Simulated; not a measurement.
## BeS: B_T against temperature, fitted and tested on a withheld row

The database entry behind the starting cell differs from later determinations by our own check (0.1 to 0.3 % short, probably kX units), so it need not match the best structure at ambient conditions.

System: BeS, 1 Be and 1 S in the cell, space group F-43m. Cell as run: a = 3.477, b = 3.477, c = 3.477 Å, angles 60.0, 60.0, 60.0°, 2 atoms. From the study “BeS (F-43m): thermal expansion from first principles”.

Method: DFT RPBE, scalar-relativistic, plane waves, PAW. Settings shared by all rows: cutoff 487.2 eV, 8×8×8 k-mesh, fixed occupations, 4×4×4 q-mesh. The program's warnings: phonon interpolation lacks quadrupole term and thermal expansion settings.

Quasi-harmonic; a, b, c are the run's own cell vectors.

Results; the value marked ? is withheld:

```tsv
temperature (K)	B_T (GPa)
0	85.53
50	85.52
100	85.44
150	85.21
200	84.83
250	84.36
298.15	83.85
300	83.83
350	83.27
400	82.69
450	82.10
500	81.49
550	80.88
600	80.26
650	79.63
700	79.00
750	?
800	77.71
```

Choose a law, fit it, and give the withheld B_T (temperature = 750 K).

**Law.** Once most modes are excited, both the growth of the volume and the vibrations' own part of the curvature go almost in proportion to T, so B_T is close to a straight line. Only rows from 300 K up are used. In symbols, B_T = c0 + c1 τ, τ = T/100 K, with B_T in GPa.

**Fit.** Least squares on 10 rows: the means are 5.3 for τ and 81.086 for the value; the sums about the means are Sxx = 23.1 and Sxy = -28.288. So c1 = Sxy/Sxx = -1.2246 and c0 = 81.086 − c1 × 5.3 = 87.5763.

```tsv
temperature (K)	τ	computed	fit	computed − fit
300	3	83.83	83.903	-0.073
350	3.5	83.27	83.290	-0.020
400	4	82.69	82.678	0.012
450	4.5	82.10	82.066	0.034
500	5	81.49	81.453	0.037
550	5.5	80.88	80.841	0.039
600	6	80.26	80.229	0.031
650	6.5	79.63	79.616	0.014
700	7	79.00	79.004	-0.004
800	8	77.71	77.779	-0.070
```

The modulus falls by 1.22 GPa for each 100 K, 1.5 % of its value at 300 K.

**Prediction.** At temperature = 750 K, τ = 7.5, so the law predicts 78.392 GPa. The computed value is 78.36 GPa, 0.032 below the prediction (under 0.1 % of it). The row lies between fitted rows, so this is an interpolation. The miss is smaller than the rms residual of the fit, 0.040.

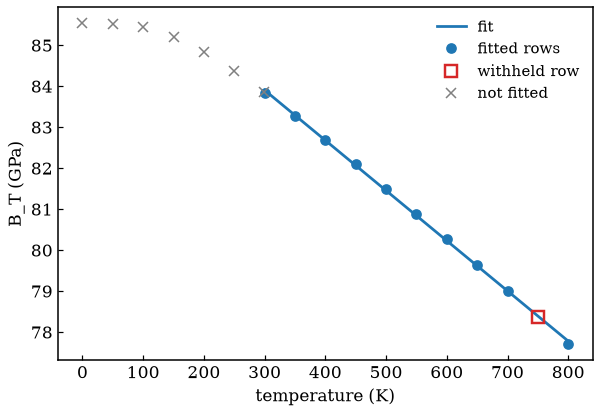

The rows, the fitted law and the withheld row.

Run time: 2.5 min on 4 threads of Arm Neoverse V2, shared host (DFPT phonons and thermal expansion, RPBE, BeS, 2 atoms, k-mesh 8×8×8, cutoff 487.2 eV, q-mesh 4×4×4).

[Logs are printed without paths, hosts, clocks, repeated set-up lines and the standing remarks that a program may print on its own settings, such as how far it seeks lower states.]

[Hosts, paths, dates, database ids (printed as entryN), source tags and the programs' standing remarks are cut or masked in the printed files.]

[A step with changed settings may run another functional than the one named; its input shows which.]

[Pressures of single members of a volume series are the stress at the run's cutoff; with an incomplete basis they can lie off −dE/dV of the same runs, and they are not shown converged.]
